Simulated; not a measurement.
## Run report: C2H6GeO, molecular dynamics (part 1 of 3)

System: C2H6GeO.
Method: RKS r2SCAN-rvv10/6-31G*.

The geometry comes from this level: PBE0-D4/def2-TZVP. Figures and captions count atoms from 1; the log counts them from 0 in places.

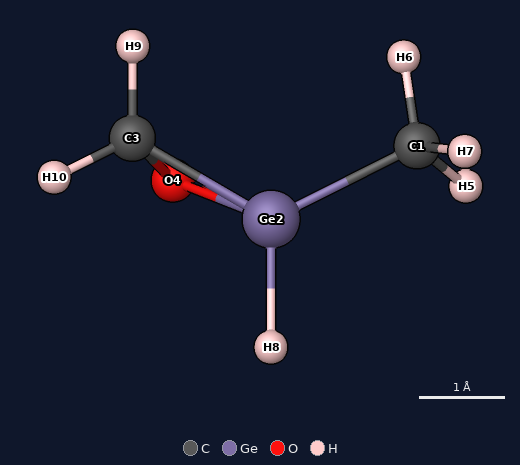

*The input geometry (ball-and-stick view, seen at a tilt; atoms are numbered from 1 in the order of the input). Sticks mark near contacts.*

Bond lengths as drawn: C–Ge 1.90 to 1.94 Å, C–H 1.09 Å, C–O 1.43 Å, Ge–H 1.53 Å and Ge–O 1.83 Å.

### Key numbers

```tsv
quantity	value
outcome	finished
mean temperature over the second half	209 K
trajectory	50 steps, 50 fs
ensemble	nvt_langevin
temperature in the input	500 K
time step	1 fs
potential energy (last step)	−60722.7082 eV
SCF solution under orbital rotations (last step)	stable
largest force (length of the vector) (last step)	2.299 eV/Å
dipole moment (last step)	2.67 D
hardware	4 threads of Arm Neoverse V2, 23 GiB of memory available, shared host
wall time	2.3 min (CPU time 8.7 min)
peak memory	0.17 GiB
```

So short a trajectory is not equilibrated. The logged temperature at the start can lie below the typed one, since it is counted over all degrees of freedom. The temperature stays far from the 500 K of the thermostat over the second half: the run isn't equilibrated.

### The input
```yaml
crystal:
  periodic: [false, false, false]
  atoms:
    - {symbol: C, position_ang: [-0.864817, 1.393675, -0.041311]}
    - {symbol: Ge, position_ang: [0.356599, -0.010918, -0.572668]}
    - {symbol: C, position_ang: [0.857468, -1.421925, 0.594149]}
    - {symbol: O, position_ang: [-0.294821, -1.684203, -0.209499]}
    - {symbol: H, position_ang: [-1.691360, 1.454946, -0.750300]}
    - {symbol: H, position_ang: [-1.258554, 1.163437, 0.948291]}
    - {symbol: H, position_ang: [-0.354088, 2.356892, -0.010689]}
    - {symbol: H, position_ang: [0.944680, 0.067527, -1.983844]}
    - {symbol: H, position_ang: [0.660296, -1.332371, 1.663426]}
    - {symbol: H, position_ang: [1.727595, -2.038060, 0.365445]}
basis:
  gaussian: {orbitals: "6-31G*"}
hamiltonian: {xc: {name: r2SCAN}, dispersion: rvv10}
md: {timestep: 1 fs, n_steps: 50, ensemble: nvt_langevin, temperature: 500, initial_velocities: maxwell_boltzmann, friction: 0.01, seed: 53}
```

Command:
```bash
dft run in.yaml --threads 4 --pin off --events-out ev --progress --plain --max-ram 10444MiB
```

### What the program printed
```
Functional definition: r2SCAN+rVV10
  name "r2SCAN+rVV10"
  cite "Furness, Kaplan, Ning, Perdew & Sun, J. Phys. Chem. Lett. 11, 8208 (2020) doi:10.1021/acs.jpclett.0c02405"
  cite "Furness, Kaplan, Ning, Perdew & Sun, J. Phys. Chem. Lett. 11, 9248 (2020) doi:10.1021/acs.jpclett.0c03077"
  cite "Vydrov & Van Voorhis, J. Chem. Phys. 133, 244103 (2010) doi:10.1063/1.3521275"
  cite "Sabatini, Gorni & de Gironcoli, Phys. Rev. B 87, 041108(R) (2013) doi:10.1103/PhysRevB.87.041108"
  cite "Ning et al., Phys. Rev. B 106, 075422 (2022) doi:10.1103/PhysRevB.106.075422"
  parent "r2scan"
  parameter k0 = 0.174
  parameter k1 = 0.065
  parameter a1 = 4.9479
  exchange = r2scan_x(k0 = k0, k1 = k1, a1 = a1)
  correlation = r2scan_c + rvv10(11.95, 0.0093)
1096 factors; their error is unknown
mean field evaluation 1: about -60713.2249 eV, gradient 6.7e1 eV
mean field evaluation 2: about -60670.1304 eV, gradient 1.5e2 eV
mean field evaluation 4: about -60722.7406 eV, gradient 1.1e1 eV
mean field evaluation 8: about -60722.9940 eV, gradient 8.9e-2 eV
mean field evaluation 16: about -60722.9511 eV, gradient 3.0e-5 eV
mean field -60722.95108760 eV, -2231.5272929746 hartree, gradient 4.4e-6 eV, S^2 0.000000; 0 other end points of the search recorded, 0 dependent functions left out
the calculation of the forces begins
reference -60722.95109755 eV, -2231.5272933403 hartree; 29, 29 occupied and 63, 63 virtual orbitals, 1096 factors
md step     0: t =     0.00 fs  T =   450.0 K  F+E_penalty+E_count = -60722.95108760 eV  E_kin = 0.581670 eV  (29 SCF iters)
these checks for a lower state are left out or cut short: starts, cluster_reference, orbital_swaps, neighbouring_geometries, increment
1096 factors; their error is unknown
mean field -60722.90854011 eV, -2231.5257293833 hartree, gradient 1.2e-5 eV, S^2 0.000000; 0 other end points of the search recorded, 0 dependent functions left out
the calculation of the forces begins
reference -60722.90855007 eV, -2231.5257297493 hartree; 29, 29 occupied and 63, 63 virtual orbitals, 1096 factors
md step     1: t =     1.00 fs  T =   423.6 K  F+E_penalty+E_count = -60722.90854011 eV  E_kin = 0.547561 eV  (31 SCF iters)
[... from here on the SCF iterations and repeated set-up lines of each step are left out, up to the last step ...]
md step     2: t =     2.00 fs  T =   342.8 K  F+E_penalty+E_count = -60722.82692048 eV  E_kin = 0.443045 eV  (31 SCF iters)
md step     3: t =     3.00 fs  T =   276.1 K  F+E_penalty+E_count = -60722.76484656 eV  E_kin = 0.356943 eV  (32 SCF iters)
md step     4: t =     4.00 fs  T =   259.5 K  F+E_penalty+E_count = -60722.73859302 eV  E_kin = 0.335491 eV  (33 SCF iters)
md step     5: t =     5.00 fs  T =   274.6 K  F+E_penalty+E_count = -60722.73827388 eV  E_kin = 0.354913 eV  (31 SCF iters)
md step     6: t =     6.00 fs  T =   258.7 K  F+E_penalty+E_count = -60722.73043827 eV  E_kin = 0.334402 eV  (30 SCF iters)
md step     7: t =     7.00 fs  T =   230.2 K  F+E_penalty+E_count = -60722.69645672 eV  E_kin = 0.297516 eV  (31 SCF iters)
md step     8: t =     8.00 fs  T =   188.7 K  F+E_penalty+E_count = -60722.66687409 eV  E_kin = 0.243899 eV  (31 SCF iters)
md step     9: t =     9.00 fs  T =   192.9 K  F+E_penalty+E_count = -60722.66751119 eV  E_kin = 0.249292 eV  (32 SCF iters)
md step    10: t =    10.00 fs  T =   206.0 K  F+E_penalty+E_count = -60722.69916728 eV  E_kin = 0.266230 eV  (31 SCF iters)
md step    11: t =    11.00 fs  T =   231.1 K  F+E_penalty+E_count = -60722.73098589 eV  E_kin = 0.298769 eV  (33 SCF iters)
md step    12: t =    12.00 fs  T =   217.9 K  F+E_penalty+E_count = -60722.73822118 eV  E_kin = 0.281655 eV  (32 SCF iters)
md step    13: t =    13.00 fs  T =   227.2 K  F+E_penalty+E_count = -60722.72916974 eV  E_kin = 0.293678 eV  (32 SCF iters)
md step    14: t =    14.00 fs  T =   225.1 K  F+E_penalty+E_count = -60722.73171493 eV  E_kin = 0.290938 eV  (32 SCF iters)
md step    15: t =    15.00 fs  T =   246.4 K  F+E_penalty+E_count = -60722.74884269 eV  E_kin = 0.318502 eV  (32 SCF iters)
md step    16: t =    16.00 fs  T =   282.7 K  F+E_penalty+E_count = -60722.76327378 eV  E_kin = 0.365399 eV  (31 SCF iters)
md step    17: t =    17.00 fs  T =   268.6 K  F+E_penalty+E_count = -60722.75455340 eV  E_kin = 0.347183 eV  (31 SCF iters)
md step    18: t =    18.00 fs  T =   252.2 K  F+E_penalty+E_count = -60722.72693953 eV  E_kin = 0.325961 eV  (30 SCF iters)
md step    19: t =    19.00 fs  T =   213.7 K  F+E_penalty+E_count = -60722.70829609 eV  E_kin = 0.276191 eV  (32 SCF iters)
md step    20: t =    20.00 fs  T =   198.6 K  F+E_penalty+E_count = -60722.71522739 eV  E_kin = 0.256773 eV  (31 SCF iters)
md step    21: t =    21.00 fs  T =   181.0 K  F+E_penalty+E_count = -60722.73280567 eV  E_kin = 0.233917 eV  (31 SCF iters)
md step    22: t =    22.00 fs  T =   155.5 K  F+E_penalty+E_count = -60722.73435711 eV  E_kin = 0.200967 eV  (33 SCF iters)
md step    23: t =    23.00 fs  T =   121.2 K  F+E_penalty+E_count = -60722.71713752 eV  E_kin = 0.156630 eV  (33 SCF iters)
md step    24: t =    24.00 fs  T =   112.0 K  F+E_penalty+E_count = -60722.71081299 eV  E_kin = 0.144759 eV  (32 SCF iters)
md step    25: t =    25.00 fs  T =   142.1 K  F+E_penalty+E_count = -60722.71749834 eV  E_kin = 0.183666 eV  (32 SCF iters)
md step    26: t =    26.00 fs  T =   145.6 K  F+E_penalty+E_count = -60722.71707135 eV  E_kin = 0.188263 eV  (32 SCF iters)
md step    27: t =    27.00 fs  T =   161.2 K  F+E_penalty+E_count = -60722.71995932 eV  E_kin = 0.208325 eV  (32 SCF iters)
md step    28: t =    28.00 fs  T =   188.0 K  F+E_penalty+E_count = -60722.73751003 eV  E_kin = 0.243008 eV  (31 SCF iters)
md step    29: t =    29.00 fs  T =   214.8 K  F+E_penalty+E_count = -60722.76326561 eV  E_kin = 0.277654 eV  (32 SCF iters)
md step    30: t =    30.00 fs  T =   233.3 K  F+E_penalty+E_count = -60722.78972389 eV  E_kin = 0.301540 eV  (32 SCF iters)
md step    31: t =    31.00 fs  T =   259.0 K  F+E_penalty+E_count = -60722.81346773 eV  E_kin = 0.334721 eV  (33 SCF iters)
md step    32: t =    32.00 fs  T =   258.5 K  F+E_penalty+E_count = -60722.82433130 eV  E_kin = 0.334149 eV  (31 SCF iters)
md step    33: t =    33.00 fs  T =   231.9 K  F+E_penalty+E_count = -60722.82478620 eV  E_kin = 0.299804 eV  (31 SCF iters)
md step    34: t =    34.00 fs  T =   240.4 K  F+E_penalty+E_count = -60722.82155347 eV  E_kin = 0.310753 eV  (31 SCF iters)
md step    35: t =    35.00 fs  T =   229.0 K  F+E_penalty+E_count = -60722.80411031 eV  E_kin = 0.296001 eV  (31 SCF iters)
md step    36: t =    36.00 fs  T =   189.6 K  F+E_penalty+E_count = -60722.77802860 eV  E_kin = 0.245114 eV  (33 SCF iters)
md step    37: t =    37.00 fs  T =   178.4 K  F+E_penalty+E_count = -60722.76033673 eV  E_kin = 0.230649 eV  (29 SCF iters)
md step    38: t =    38.00 fs  T =   179.9 K  F+E_penalty+E_count = -60722.74704669 eV  E_kin = 0.232490 eV  (32 SCF iters)
md step    39: t =    39.00 fs  T =   181.3 K  F+E_penalty+E_count = -60722.72450420 eV  E_kin = 0.234316 eV  (32 SCF iters)
md step    40: t =    40.00 fs  T =   170.9 K  F+E_penalty+E_count = -60722.69318069 eV  E_kin = 0.220947 eV  (32 SCF iters)
md step    41: t =    41.00 fs  T =   153.3 K  F+E_penalty+E_count = -60722.67928436 eV  E_kin = 0.198131 eV  (32 SCF iters)
md step    42: t =    42.00 fs  T =   186.7 K  F+E_penalty+E_count = -60722.68584269 eV  E_kin = 0.241388 eV  (33 SCF iters)
md step    43: t =    43.00 fs  T =   179.1 K  F+E_penalty+E_count = -60722.71105132 eV  E_kin = 0.231490 eV  (32 SCF iters)
md step    44: t =    44.00 fs  T =   208.8 K  F+E_penalty+E_count = -60722.74637261 eV  E_kin = 0.269920 eV  (32 SCF iters)
md step    45: t =    45.00 fs  T =   230.4 K  F+E_penalty+E_count = -60722.76333841 eV  E_kin = 0.297782 eV  (31 SCF iters)
md step    46: t =    46.00 fs  T =   221.4 K  F+E_penalty+E_count = -60722.75578346 eV  E_kin = 0.286156 eV  (32 SCF iters)
md step    47: t =    47.00 fs  T =   253.8 K  F+E_penalty+E_count = -60722.73420635 eV  E_kin = 0.328042 eV  (31 SCF iters)
md step    48: t =    48.00 fs  T =   251.9 K  F+E_penalty+E_count = -60722.71471077 eV  E_kin = 0.325564 eV  (31 SCF iters)
md step    49: t =    49.00 fs  T =   252.3 K  F+E_penalty+E_count = -60722.70740203 eV  E_kin = 0.326066 eV  (31 SCF iters)
these checks for a lower state are left out or cut short: starts, cluster_reference, orbital_swaps, neighbouring_geometries, increment
1096 factors; their error is unknown
mean field -60722.70817577 eV, -2231.5183661297 hartree, gradient 1.2e-5 eV, S^2 0.000000; 0 other end points of the search recorded, 0 dependent functions left out
the calculation of the forces begins
reference -60722.70818576 eV, -2231.5183664969 hartree; 29, 29 occupied and 63, 63 virtual orbitals, 1096 factors
1096 factors; their error is unknown
mean field evaluation 416: about -60722.7510 eV, gradient 9.9e-2 eV
mean field -60722.70817577 eV, -2231.5183661297 hartree, gradient 1.3e-5 eV, S^2 0.000000; 1 other end points of the search recorded, 0 dependent functions left out
the calculation of the forces begins
reference -60722.70818576 eV, -2231.5183664969 hartree; 29, 29 occupied and 63, 63 virtual orbitals, 1096 factors
md step    50: t =    50.00 fs  T =   279.8 K  F+E_penalty+E_count = -60722.70817577 eV  E_kin = 0.361697 eV  (28 SCF iters)
```

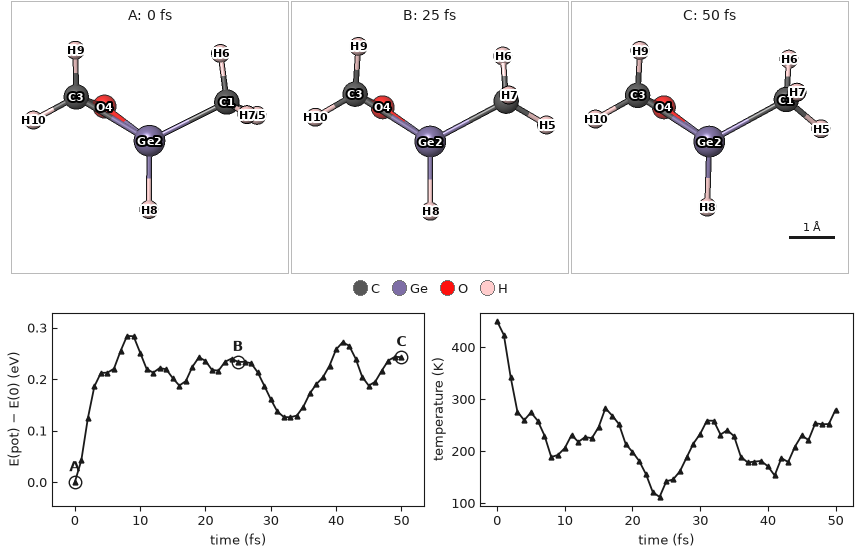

*Frames of the molecular dynamics (ball-and-stick, seen on its broad side) above the curves, on which the letters mark them.*

The trajectory kept here has 51 frames over 50 fs. The temperature starts at 450 K, ranges from 112 to 450 K and averages 209 K over the second half. The potential energy ends 0.243 eV above its first value. After an unweighted best fit of the last frame on the first, the root-mean-square displacement is 0.29 Å, and H7 has moved furthest (0.48 Å).

```
Total energy: -60722.70818576 eV, -2231.5183664969 hartree
Atom 0 at    -0.885795     1.427679    -0.005482 Å, force     0.002554    -0.039796    -1.888476 eV/Å
Atom 1 at     0.302928    -0.013297    -0.634019 Å, force    -0.714244     0.604678     1.164542 eV/Å
Atom 2 at     0.816176    -1.360361     0.596866 Å, force     0.767338    -0.458171    -2.118283 eV/Å
Atom 3 at    -0.348076    -1.691473    -0.231427 Å, force     0.748463    -0.185969     0.703053 eV/Å
Atom 4 at    -1.407628     1.795602    -0.913258 Å, force     0.345719     0.207839     0.299491 eV/Å
Atom 5 at    -1.682410     1.047416     0.596594 Å, force    -0.346258    -0.541642     0.870632 eV/Å
Atom 6 at    -0.358010     2.243066     0.474782 Å, force     0.152109     0.170126     0.165239 eV/Å
Atom 7 at     0.727490    -0.095067    -2.050991 Å, force     0.369294     0.191297    -0.907065 eV/Å
Atom 8 at     0.608085    -1.203956     1.611354 Å, force    -0.417895     0.201600     1.708574 eV/Å
Atom 9 at     1.796494    -1.861764     0.404653 Å, force    -0.907080    -0.149962     0.002294 eV/Å
Dipole moment:     0.177111     0.525858     0.037886 e Å
```

### Trajectory as extended XYZ (Å, eV, eV/Å), 51 frames, from step=0 to step=50
```
10
Properties=species:S:1:pos:R:3:forces:R:3 step=0 time_fs=0.0 energy=-60722.95109 temperature=450.0
C    -0.8648    1.3937   -0.0413    0.0108  -0.0468  -0.0311
Ge    0.3566   -0.0109   -0.5727    0.1432   0.4611  -0.1033
C     0.8575   -1.4219    0.5941    0.1514  -0.0333   0.1321
O    -0.2948   -1.6842   -0.2095   -0.3510  -0.3802  -0.0863
H    -1.6914    1.4549   -0.7503   -0.1132   0.0071  -0.0863
H    -1.2586    1.1634    0.9483   -0.0441  -0.0363   0.1309
H    -0.3541    2.3569   -0.0107    0.0735   0.1202   0.0084
H     0.9447    0.0675   -1.9838    0.0269  -0.0259  -0.0903
H     0.6603   -1.3324    1.6634   -0.0381   0.0270   0.1698
H     1.7276   -2.0381    0.3654    0.1405  -0.0928  -0.0439
10
Properties=species:S:1:pos:R:3:forces:R:3 step=1 time_fs=1.0 energy=-60722.90854 temperature=423.6
C    -0.8614    1.4007   -0.0383   -0.1435  -0.6825   0.1926
Ge    0.3547   -0.0108   -0.5738    0.0215   0.4760   0.3551
C     0.8581   -1.4169    0.5927   -0.2667  -0.0965   1.3535
O    -0.2876   -1.6864   -0.2122   -0.4816  -0.3459  -0.1631
H    -1.6642    1.4539   -0.7719   -0.2099   0.1010  -0.0483
H    -1.2669    1.1331    0.9463   -0.0132   0.0795  -0.1488
H    -0.3547    2.3503    0.0237    0.2521   0.4991   0.0123
H     0.9365    0.0491   -1.9595    0.2214   0.0222  -0.5296
H     0.6483   -1.3746    1.6975    0.1191   0.1682  -0.8159
H     1.7059   -2.0531    0.3845    0.5009  -0.2211  -0.2077
10
Properties=species:S:1:pos:R:3:forces:R:3 step=2 time_fs=2.0 energy=-60722.82692 temperature=342.8
C    -0.8586    1.4068   -0.0351   -0.3149  -1.1239   0.3792
Ge    0.3530   -0.0104   -0.5750   -0.0487   0.4678   0.7281
C     0.8590   -1.4127    0.5928   -0.4257  -0.3360   2.0608
O    -0.2801   -1.6887   -0.2146   -0.6002  -0.3044  -0.2225
H    -1.6386    1.4561   -0.7957   -0.2208   0.1844   0.0729
H    -1.2774    1.1051    0.9462    0.0429   0.2058  -0.4779
H    -0.3541    2.3477    0.0610    0.3379   0.6885   0.0076
H     0.9304    0.0295   -1.9428    0.3722   0.0627  -0.8681
H     0.6379   -1.4123    1.7210    0.2039   0.3586  -1.3679
H     1.6903   -2.0720    0.4038    0.6532  -0.2035  -0.3123
10
Properties=species:S:1:pos:R:3:forces:R:3 step=3 time_fs=3.0 energy=-60722.76485 temperature=276.1
C    -0.8559    1.4114   -0.0314   -0.3294  -1.1901   0.5126
Ge    0.3517   -0.0096   -0.5762   -0.0312   0.4162   0.9322
C     0.8598   -1.4103    0.5950   -0.2966  -0.7265   2.2599
O    -0.2730   -1.6911   -0.2174   -0.6889  -0.2479  -0.2504
H    -1.6144    1.4634   -0.8169   -0.2187   0.2415   0.2066
H    -1.2860    1.0815    0.9459    0.0796   0.3117  -0.7375
H    -0.3512    2.3523    0.0980    0.2729   0.5578  -0.0277
H     0.9267    0.0121   -1.9370    0.4423   0.0920  -1.0124
H     0.6317   -1.4458    1.7306    0.2017   0.5461  -1.5184
H     1.6821   -2.0950    0.4220    0.5682  -0.0008  -0.3648
10
Properties=species:S:1:pos:R:3:forces:R:3 step=4 time_fs=4.0 energy=-60722.73859 temperature=259.5
C    -0.8527    1.4149   -0.0277   -0.1547  -0.8785   0.5004
Ge    0.3508   -0.0089   -0.5774    0.0737   0.3394   0.9757
C     0.8598   -1.4095    0.5998    0.0808  -1.1864   2.0661
O    -0.2660   -1.6934   -0.2203   -0.7802  -0.1982  -0.2566
H    -1.5927    1.4747   -0.8337   -0.2064   0.2806   0.3199
H    -1.2925    1.0647    0.9391    0.0414   0.3355  -0.7728
H    -0.3464    2.3640    0.1348    0.0821   0.1541  -0.1213
H     0.9254   -0.0023   -1.9403    0.4347   0.1138  -0.9709
H     0.6310   -1.4747    1.7282    0.1128   0.6997  -1.3585
H     1.6806   -2.1197    0.4375    0.3158   0.3400  -0.3821
10
Properties=species:S:1:pos:R:3:forces:R:3 step=5 time_fs=5.0 energy=-60722.73827 temperature=274.6
C    -0.8494    1.4183   -0.0240    0.0578  -0.5465   0.3255
Ge    0.3500   -0.0080   -0.5785    0.2845   0.2338   0.8095
C     0.8589   -1.4107    0.6068    0.5427  -1.5313   1.4524
O    -0.2590   -1.6953   -0.2226   -0.8887  -0.1575  -0.2692
H    -1.5735    1.4861   -0.8461   -0.1931   0.3268   0.3900
H    -1.2986    1.0529    0.9238   -0.0766   0.2639  -0.5797
H    -0.3431    2.3735    0.1729   -0.0680  -0.1779  -0.2404
H     0.9282   -0.0132   -1.9556    0.3259   0.1315  -0.6883
H     0.6328   -1.4978    1.7117   -0.0573   0.7922  -0.8109
H     1.6818   -2.1415    0.4496    0.0728   0.6650  -0.3890
```
